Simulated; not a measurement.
**CH$_{4}$FGaOS: molecular dynamics (part 1 of 2)**

- system: CH$_{4}$FGaOS
- method: RKS PBE/def2-SVP

The geometry comes from this level: PBE0-D4/def2-TZVP. Figures and captions count atoms from 1; the log counts them from 0 in places.

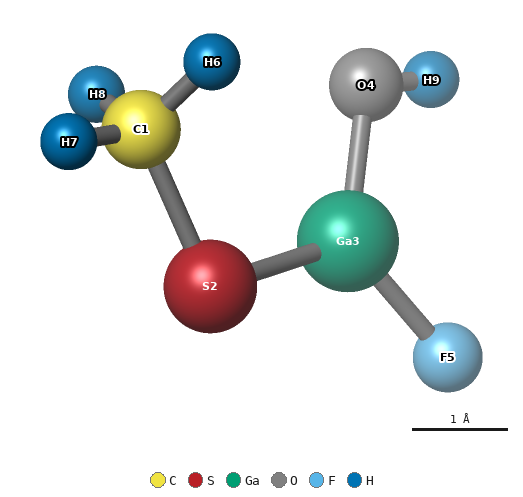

Figure 1. The input geometry (ball-and-stick view, seen at a tilt; atoms are numbered from 1 in the order of the input). Sticks mark near contacts. Bond lengths as drawn: C–H 1.09 Å, C–S 1.82 Å, F–Ga 1.75 Å, Ga–O 1.78 Å, Ga–S 2.16 Å and H–O 0.96 Å.

**Results in brief**

```json
{"quantity": "outcome", "value": "finished"}
{"quantity": "mean temperature over the second half", "value": "311 K"}
{"quantity": "trajectory", "value": "30 steps, 15 fs"}
{"quantity": "ensemble", "value": "nvt_nose_hoover"}
{"quantity": "temperature in the input", "value": "500 K"}
{"quantity": "time step", "value": "0.5 fs"}
{"quantity": "potential energy (last step)", "value": "−69048.6143 eV"}
{"quantity": "SCF solution under orbital rotations (last step)", "value": "stable"}
{"quantity": "largest force (length of the vector) (last step)", "value": "2.262 eV/Å"}
{"quantity": "dipole moment (last step)", "value": "2.43 D"}
{"quantity": "hardware", "value": "4 threads of Intel Xeon, 15 GiB of memory available, shared host"}
{"quantity": "wall time", "value": "18 s (CPU time 62 s)"}
{"quantity": "peak memory", "value": "0.44 GiB"}
```

So short a trajectory is not equilibrated. The temperature stays far from the 500 K of the thermostat over the second half: the run isn't equilibrated.

**The input**
```yaml
crystal:
  periodic: [false, false, false]
  atoms:
    - {symbol: C, position_ang: [1.410656, 0.221788, 0.897022]}
    - {symbol: S, position_ang: [0.676339, 1.449776, -0.234361]}
    - {symbol: Ga, position_ang: [-1.048167, 0.332879, -0.911686]}
    - {symbol: O, position_ang: [-1.391647, -1.314370, -0.345328]}
    - {symbol: F, position_ang: [-2.188507, 1.008080, -2.056797]}
    - {symbol: H, position_ang: [0.734141, -0.018259, 1.714419]}
    - {symbol: H, position_ang: [2.307750, 0.689888, 1.301073]}
    - {symbol: H, position_ang: [1.689360, -0.687332, 0.368527]}
    - {symbol: H, position_ang: [-2.189916, -1.682440, -0.732868]}
basis:
  gaussian: {orbitals: def2-SVP}
hamiltonian: {xc: {name: PBE}}
md: {timestep: 0.5 fs, n_steps: 30, ensemble: nvt_nose_hoover, temperature: 500, initial_velocities: maxwell_boltzmann, seed: 105}
```

Command:
```bash
dft run in.yaml --threads 4 --pin off --events-out ev --progress --plain --max-ram 10444MiB
```

**What the program printed**
```
Functional definition: PBE
  name "PBE"
  cite "Perdew, Burke & Ernzerhof, Phys. Rev. Lett. 77, 3865 (1996) doi:10.1103/PhysRevLett.77.3865"
  parent pbe
  parameter kappa = 0.804
  parameter beta = 0.06672455060314922
  exchange = pbe_x(kappa = kappa, mu = beta*pi^2/3)
  correlation = pbe_c(beta = beta)
1241 factors; their error is unknown
mean field evaluation 1: about -69035.4257 eV, gradient 8.5e1 eV
mean field evaluation 2: about -68941.8507 eV, gradient 2.1e2 eV
mean field evaluation 4: about -69048.2480 eV, gradient 1.9e1 eV
mean field evaluation 8: about -69048.8796 eV, gradient 2.7e-1 eV
mean field evaluation 16: about -69048.8162 eV, gradient 2.6e-3 eV
mean field -69048.81622244 eV, -2537.4971932059 hartree, gradient 2.3e-5 eV, S^2 0.000000; 0 other end points of the search recorded, 0 dependent functions left out
the calculation of the forces begins
reference -69048.81626308 eV, -2537.4971946996 hartree; 37, 37 occupied and 75, 75 virtual orbitals, 1241 factors
md step     0: t =     0.00 fs  T =   500.0 K  F+E_penalty+E_count = -69048.81622244 eV  E_kin = 0.452410 eV  conserved = -69048.36381244 eV  (29 SCF iters)
these checks for a lower state are left out or cut short: starts, cluster_reference, orbital_swaps, neighbouring_geometries, increment
1241 factors; their error is unknown
mean field -69048.81391209 eV, -2537.4971083022 hartree, gradient 9.1e-6 eV, S^2 0.000000; 0 other end points of the search recorded, 0 dependent functions left out
the calculation of the forces begins
reference -69048.81395272 eV, -2537.4971097955 hartree; 37, 37 occupied and 75, 75 virtual orbitals, 1241 factors
md step     1: t =     0.50 fs  T =   497.5 K  F+E_penalty+E_count = -69048.81391209 eV  E_kin = 0.450132 eV  conserved = -69048.36378025 eV  (31 SCF iters)
[... from here on the SCF iterations and repeated set-up lines of each step are left out, up to the last step ...]
md step     2: t =     1.00 fs  T =   475.2 K  F+E_penalty+E_count = -69048.79340050 eV  E_kin = 0.429993 eV  conserved = -69048.36340746 eV  (31 SCF iters)
md step     3: t =     1.50 fs  T =   439.2 K  F+E_penalty+E_count = -69048.76028057 eV  E_kin = 0.397405 eV  conserved = -69048.36287760 eV  (30 SCF iters)
md step     4: t =     2.00 fs  T =   398.1 K  F+E_penalty+E_count = -69048.72263380 eV  E_kin = 0.360230 eV  conserved = -69048.36240896 eV  (30 SCF iters)
md step     5: t =     2.50 fs  T =   359.9 K  F+E_penalty+E_count = -69048.68773974 eV  E_kin = 0.325614 eV  conserved = -69048.36213731 eV  (30 SCF iters)
md step     6: t =     3.00 fs  T =   329.2 K  F+E_penalty+E_count = -69048.65995618 eV  E_kin = 0.297909 eV  conserved = -69048.36206952 eV  (30 SCF iters)
md step     7: t =     3.50 fs  T =   307.7 K  F+E_penalty+E_count = -69048.64048150 eV  E_kin = 0.278386 eV  conserved = -69048.36213160 eV  (30 SCF iters)
md step     8: t =     4.00 fs  T =   294.2 K  F+E_penalty+E_count = -69048.62836744 eV  E_kin = 0.266173 eV  conserved = -69048.36224964 eV  (30 SCF iters)
md step     9: t =     4.50 fs  T =   286.6 K  F+E_penalty+E_count = -69048.62163585 eV  E_kin = 0.259323 eV  conserved = -69048.36239188 eV  (30 SCF iters)
md step    10: t =     5.00 fs  T =   282.3 K  F+E_penalty+E_count = -69048.61785612 eV  E_kin = 0.255408 eV  conserved = -69048.36255532 eV  (30 SCF iters)
md step    11: t =     5.50 fs  T =   278.2 K  F+E_penalty+E_count = -69048.61433683 eV  E_kin = 0.251754 eV  conserved = -69048.36272443 eV  (30 SCF iters)
md step    12: t =     6.00 fs  T =   271.7 K  F+E_penalty+E_count = -69048.60848613 eV  E_kin = 0.245823 eV  conserved = -69048.36284293 eV  (30 SCF iters)
md step    13: t =     6.50 fs  T =   261.0 K  F+E_penalty+E_count = -69048.59872178 eV  E_kin = 0.236120 eV  conserved = -69048.36282450 eV  (30 SCF iters)
md step    14: t =     7.00 fs  T =   246.9 K  F+E_penalty+E_count = -69048.58575084 eV  E_kin = 0.223417 eV  conserved = -69048.36260312 eV  (30 SCF iters)
md step    15: t =     7.50 fs  T =   233.8 K  F+E_penalty+E_count = -69048.57341982 eV  E_kin = 0.211526 eV  conserved = -69048.36221259 eV  (32 SCF iters)
md step    16: t =     8.00 fs  T =   228.3 K  F+E_penalty+E_count = -69048.56803015 eV  E_kin = 0.206579 eV  conserved = -69048.36182361 eV  (31 SCF iters)
md step    17: t =     8.50 fs  T =   236.9 K  F+E_penalty+E_count = -69048.57563445 eV  E_kin = 0.214383 eV  conserved = -69048.36168239 eV  (32 SCF iters)
md step    18: t =     9.00 fs  T =   261.8 K  F+E_penalty+E_count = -69048.59834011 eV  E_kin = 0.236895 eV  conserved = -69048.36194623 eV  (32 SCF iters)
md step    19: t =     9.50 fs  T =   298.5 K  F+E_penalty+E_count = -69048.63203373 eV  E_kin = 0.270075 eV  conserved = -69048.36254334 eV  (29 SCF iters)
md step    20: t =    10.00 fs  T =   337.1 K  F+E_penalty+E_count = -69048.66751071 eV  E_kin = 0.305002 eV  conserved = -69048.36319499 eV  (30 SCF iters)
md step    21: t =    10.50 fs  T =   366.8 K  F+E_penalty+E_count = -69048.69464557 eV  E_kin = 0.331856 eV  conserved = -69048.36359316 eV  (31 SCF iters)
md step    22: t =    11.00 fs  T =   380.6 K  F+E_penalty+E_count = -69048.70703108 eV  E_kin = 0.344382 eV  conserved = -69048.36358232 eV  (30 SCF iters)
md step    23: t =    11.50 fs  T =   378.2 K  F+E_penalty+E_count = -69048.70438373 eV  E_kin = 0.342223 eV  conserved = -69048.36322871 eV  (30 SCF iters)
md step    24: t =    12.00 fs  T =   364.8 K  F+E_penalty+E_count = -69048.69163866 eV  E_kin = 0.330083 eV  conserved = -69048.36276025 eV  (31 SCF iters)
md step    25: t =    12.50 fs  T =   347.6 K  F+E_penalty+E_count = -69048.67560629 eV  E_kin = 0.314523 eV  conserved = -69048.36242354 eV  (30 SCF iters)
md step    26: t =    13.00 fs  T =   332.0 K  F+E_penalty+E_count = -69048.66130837 eV  E_kin = 0.300441 eV  conserved = -69048.36234191 eV  (31 SCF iters)
md step    27: t =    13.50 fs  T =   319.6 K  F+E_penalty+E_count = -69048.65007980 eV  E_kin = 0.289220 eV  conserved = -69048.36246771 eV  (30 SCF iters)
md step    28: t =    14.00 fs  T =   308.6 K  F+E_penalty+E_count = -69048.64016018 eV  E_kin = 0.279250 eV  conserved = -69048.36265290 eV  (31 SCF iters)
md step    29: t =    14.50 fs  T =   296.1 K  F+E_penalty+E_count = -69048.62880772 eV  E_kin = 0.267920 eV  conserved = -69048.36276392 eV  (30 SCF iters)
these checks for a lower state are left out or cut short: starts, cluster_reference, orbital_swaps, neighbouring_geometries, increment
1241 factors; their error is unknown
mean field -69048.61429775 eV, -2537.4897726106 hartree, gradient 1.2e-5 eV, S^2 0.000000; 0 other end points of the search recorded, 0 dependent functions left out
the calculation of the forces begins
reference -69048.61433842 eV, -2537.4897741053 hartree; 37, 37 occupied and 75, 75 virtual orbitals, 1241 factors
1241 factors; their error is unknown
mean field evaluation 256: about -69043.1960 eV, gradient 4.9e1 eV
mean field -69048.61429775 eV, -2537.4897726106 hartree, gradient 1.1e-5 eV, S^2 0.000000; 1 other end points of the search recorded, 0 dependent functions left out
the calculation of the forces begins
reference -69048.61433842 eV, -2537.4897741053 hartree; 37, 37 occupied and 75, 75 virtual orbitals, 1241 factors
md step    30: t =    15.00 fs  T =   280.2 K  F+E_penalty+E_count = -69048.61429775 eV  E_kin = 0.253560 eV  conserved = -69048.36274810 eV  (30 SCF iters)
```

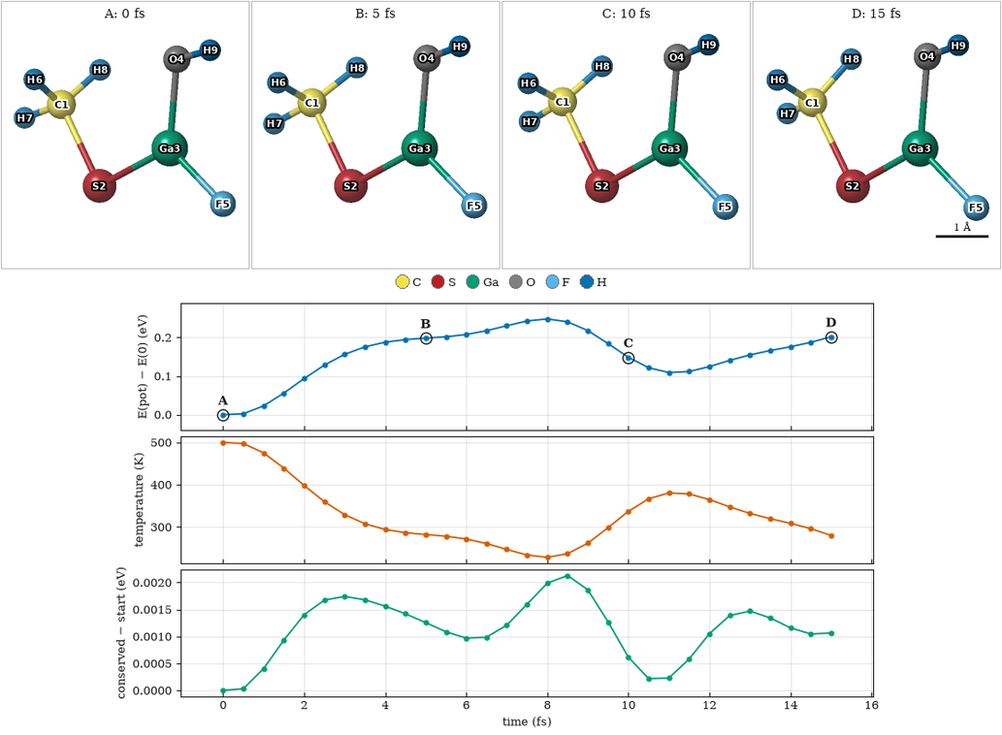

Figure 2. Frames of the molecular dynamics (ball-and-stick, seen at a tilt) above the curves, on which the letters mark them. The trajectory kept here has 31 frames over 15 fs. The temperature starts at 500 K, ranges from 228 to 500 K and averages 311 K over the second half. The potential energy ends 0.202 eV above its first value. The conserved quantity stays within 0.0021 eV. After an unweighted best fit of the last frame on the first, the root-mean-square displacement is 0.14 Å, and H7 has moved furthest (0.22 Å).

```
Total energy: -69048.61433842 eV, -2537.4897741053 hartree
Atom 0 at     1.403974     0.185636     0.919285 Å, force     0.225705    -1.467429    -0.415038 eV/Å
Atom 1 at     0.637093     1.441671    -0.263521 Å, force     1.430958     0.134679     0.891364 eV/Å
Atom 2 at    -1.047557     0.343804    -0.892228 Å, force    -1.808710    -0.777549    -1.114211 eV/Å
Atom 3 at    -1.316718    -1.359708    -0.321469 Å, force     0.048502     0.419846    -0.072202 eV/Å
Atom 4 at    -2.190348     1.061732    -2.120318 Å, force     0.669244    -0.503948     0.830245 eV/Å
Atom 5 at     0.785420     0.050267     1.858186 Å, force     0.613039     0.358161    -0.602631 eV/Å
Atom 6 at     2.453650     0.523488     1.093573 Å, force    -0.482696     0.312851     0.328694 eV/Å
Atom 7 at     1.582415    -0.877848     0.477588 Å, force    -0.673081     1.439297     0.236514 eV/Å
Atom 8 at    -2.149085    -1.752752    -0.643411 Å, force    -0.022962     0.084092    -0.082736 eV/Å
Dipole moment:     0.192157    -0.316940     0.344786 e Å
```

**Trajectory as extended XYZ (Å, eV, eV/Å), 23 of the 31 frames kept, from step=0 to step=30**
```
9
Properties=species:S:1:pos:R:3:forces:R:3 step=0 time_fs=0.0 energy=-69048.81622 temperature=500.0
C     1.4107    0.2218    0.8970   -0.0977   0.1378  -0.1392
S     0.6763    1.4498   -0.2344    0.1384   0.5013  -0.1486
Ga   -1.0482    0.3329   -0.9117    0.0418   0.0304   0.0141
O    -1.3916   -1.3144   -0.3453    0.5754  -0.2109   0.5142
F    -2.1885    1.0081   -2.0568   -0.3373   0.2346  -0.3558
H     0.7341   -0.0183    1.7144   -0.3430  -0.1573   0.4709
H     2.3077    0.6899    1.3011    0.4767   0.2305   0.2236
H     1.6894   -0.6873    0.3685    0.1726  -0.5177  -0.2550
H    -2.1899   -1.6824   -0.7329   -0.6268  -0.2485  -0.3242
9
Properties=species:S:1:pos:R:3:forces:R:3 step=1 time_fs=0.5 energy=-69048.81391 temperature=497.5
C     1.4124    0.2193    0.8984   -0.5236  -0.4017  -0.5007
S     0.6745    1.4491   -0.2356    0.1654   0.5037  -0.1164
Ga   -1.0477    0.3333   -0.9107   -0.0692   0.0176  -0.0556
O    -1.3892   -1.3153   -0.3448    0.4338  -0.2653   0.4392
F    -2.1889    1.0101   -2.0593   -0.2798   0.1971  -0.2953
H     0.7360   -0.0047    1.7261   -0.2681  -0.1895   0.3251
H     2.2912    0.6989    1.2959    0.9176   0.3345   0.3348
H     1.6772   -0.7039    0.3524    0.0939  -0.0333   0.1239
H    -2.1905   -1.6904   -0.7279   -0.4700  -0.1631  -0.2551
9
Properties=species:S:1:pos:R:3:forces:R:3 step=3 time_fs=1.5 energy=-69048.76028 temperature=439.2
C     1.4155    0.2140    0.9009   -1.2580  -1.2359  -0.9510
S     0.6707    1.4477   -0.2380    0.2233   0.5033  -0.0518
Ga   -1.0467    0.3343   -0.9089   -0.2927  -0.0100  -0.1959
O    -1.3840   -1.3174   -0.3437    0.0113  -0.4482   0.2312
F    -2.1897    1.0141   -2.0643   -0.1663   0.1224  -0.1748
H     0.7380    0.0209    1.7515   -0.0559  -0.2423  -0.0428
H     2.2655    0.7194    1.2881    1.5387   0.4453   0.4541
H     1.6536   -0.7361    0.3219    0.0160   0.7830   0.7901
H    -2.1945   -1.7072   -0.7197   -0.0164   0.0824  -0.0590
9
Properties=species:S:1:pos:R:3:forces:R:3 step=4 time_fs=2.0 energy=-69048.72263 temperature=398.1
C     1.4167    0.2110    0.9018   -1.4620  -1.4261  -1.0033
S     0.6689    1.4471   -0.2392    0.2543   0.4998  -0.0193
Ga   -1.0462    0.3348   -0.9079   -0.4035  -0.0256  -0.2655
O    -1.3814   -1.3185   -0.3431   -0.2049  -0.5440   0.1284
F    -2.1901    1.0162   -2.0669   -0.1109   0.0854  -0.1153
H     0.7387    0.0328    1.7642    0.0579  -0.2681  -0.2337
H     2.2579    0.7313    1.2858    1.6374   0.3981   0.4297
H     1.6418   -0.7498    0.3091    0.0168   1.0698   1.0420
H    -2.1968   -1.7155   -0.7159    0.2151   0.2107   0.0372
```
